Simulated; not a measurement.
# Li6Be2Nb: what a guessed cell relaxes into

The task: take a trial cell of Li6Be2Nb to zero force and stress.

Computed with an electronic-structure code (DFT PBE, scalar-relativistic, plane waves, PAW, unless a step's input says otherwise).

## 1. The system as given

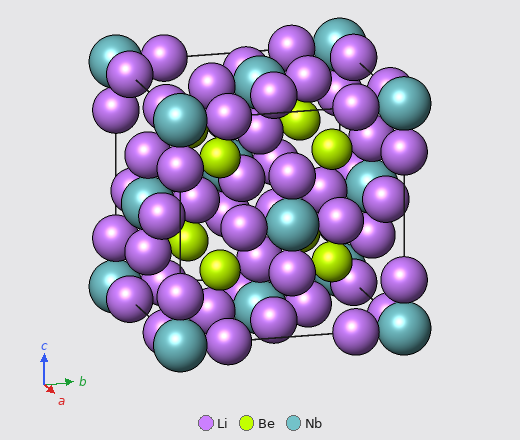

Start, viewed slightly off an axis; lithium purple, beryllium green, niobium teal. Atoms on the faces are drawn again on the opposite ones. The cell drawn here is the conventional one.

Coordinates:

```
Li Be Nb
1.0
     0.00000    3.59884    3.59884
     3.59884    0.00000    3.59884
     3.59884    3.59884    0.00000
Li Be Nb
6 2 1
Direct
  0.21500 0.78500 0.21500
  0.21500 0.78500 0.78500
  0.78500 0.21500 0.21500
  0.78500 0.78500 0.21500
  0.21500 0.21500 0.78500
  0.78500 0.21500 0.78500
  0.25000 0.25000 0.25000
  0.75000 0.75000 0.75000
  0.00000 0.00000 0.00000
```

Recipe of the guess: species swapped into a database cell of Cs2PdF6 (Fm-3m, No. 225), with Be on the Cs sites, Nb on the Pd sites and Li on the F sites. Lengths come from tabulated atomic sizes and are only a guess.

## 2. The guess as it stands, on a coarse mesh

input.yaml

```yaml
crystal:
  lattice:
    - [0.0, 3.59884255, 3.59884255]
    - [3.59884255, 0.0, 3.59884255]
    - [3.59884255, 3.59884255, 0.0]
  atoms:
    - { symbol: Li, position: [0.2150038, 0.7849962, 0.2150038] }
    - { symbol: Li, position: [0.2150038, 0.7849962, 0.7849962] }
    - { symbol: Li, position: [0.7849962, 0.2150038, 0.2150038] }
    - { symbol: Li, position: [0.7849962, 0.7849962, 0.2150038] }
    - { symbol: Li, position: [0.2150038, 0.2150038, 0.7849962] }
    - { symbol: Li, position: [0.7849962, 0.2150038, 0.7849962] }
    - { symbol: Be, position: [0.25, 0.25, 0.25] }
    - { symbol: Be, position: [0.75, 0.75, 0.75] }
    - { symbol: Nb, position: [0.0, 0.0, 0.0] }
basis:
  ecutwfc: 420
kpoints:
  mp_grid: { grid: [4, 4, 4] }
hamiltonian:
  xc: pbe
scf:
  occupations: { method: gaussian, width: 0.1 }
  lower_state_search: "off"
output:
  forces: true
  stress: true
  eigenvalues: true
```

On the command line:

```console
$ dft run input.yaml --threads 1 --pin off --max-ram 2048MiB --backend cpu --events-out ev --progress --plain --runs-dir out
```

Log (excerpt; [...] marks lines left out):

```text
Warning: RAYON_NUM_THREADS=1 ignored (pool sized by the plan → 1); use --threads N
[...]
Pseudopotentials: kind: paw
Pseudopotential: Li, paw, valence charge 3, recommended cutoff 420 eV (normal), Li.paw
Pseudopotential: Be, paw, valence charge 2, recommended cutoff 420 eV (normal), Be.paw
Pseudopotential: Nb, paw, valence charge 13, recommended cutoff 420 eV (normal), Nb.paw
Functional definition: PBE
[...]
Crystal: 9 atoms, lattice volume = 93.222 Å³
Basis set: ecut = 420 eV, 1837 PW (Γ), exchange–correlation on 72×72×72 points (8 copies of the dense FFT grid, shifted against one another)
Bands: 27, of which v1, the nominal top of the filled ones, is band 18 counted from 1 (17 counted from 0)
Symmetry: 48 space group operations
[...]
Fermi energy:    7.536073 eV
[...]
--- Forces (eV/Å), atoms counted from 1 ---
  atom   1  Li    -0.00000000    12.90971116     0.00000000
  atom   2  Li   -12.90971116    -0.00000000     0.00000000
  atom   3  Li    12.90971116     0.00000000     0.00000000
  atom   4  Li     0.00000000     0.00000000   -12.90971116
  atom   5  Li    -0.00000000     0.00000000    12.90971116
  atom   6  Li    -0.00000000   -12.90971116    -0.00000000
  atom   7  Be     0.00000000     0.00000000     0.00000000
  atom   8  Be     0.00000000    -0.00000000     0.00000000
[...]
--- Stress (GPa, compression-positive) ---
       65.585295      -0.000000       0.000000
       -0.000000      65.585295       0.000000
        0.000000      -0.000000      65.585295
  P = ⅓ Tr σ = 65.5853 GPa (655.853 kbar)
--- Band table (eV; the first three rows and the last of 8) ---
[... band rows left out ...]
[...]
```

It took 2.1 s on 1 thread of Arm Neoverse V1, shared host; peak memory 0.34 GiB.

Read-out: pressure 65.6 GPa, largest force 12.91 eV/Å, gap on this mesh none (metal). A guess like this is first relaxed loosely on the coarse mesh.

[end of part 1 of 3]
